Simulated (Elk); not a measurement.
# Density of states of NiI₂, spin by spin

NiI₂, trigonal, space group R3̄m (No. 166), with a = 3.892 Å and c = 19.634 Å. A PBE+U calculation with U = 6 eV on Ni d in Elk (8 × 8 × 8 k-points). Zero is the top of the valence band. The minority spin is drawn downwards.

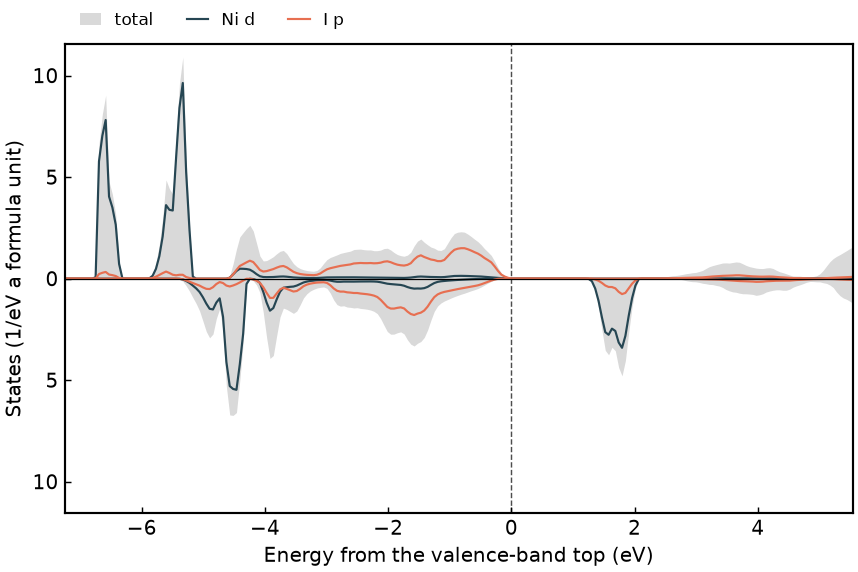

The two spins differ by 2.00 electrons a formula unit: a spin moment of 2.00 μB. No states of either spin lie in the 1.3 eV above zero. Centres of the Ni d states: −5.6 eV for the majority spin and −2.2 eV for the minority spin, so exchange and U together split them by 3.4 eV. How well PBE+U does for the gap depends on U; it often stays below the measured one. Of the few simple magnetic orders tried, parallel moments have the lowest energy. That alone doesn't make NiI₂ a ferromagnet, since spirals and orders with longer periods weren't among them. The curves by orbital count only what lies inside spheres round the atoms. The run leaves out spin–orbit coupling, which for I splits and shifts bands noticeably.

Cost of the run (Elk, PBE+U, LAPW, spin-polarised, NiI2, 3 atoms, k-mesh 8×8×8): 65 s of wall time on 16 threads of Arm Neoverse V2, shared host.
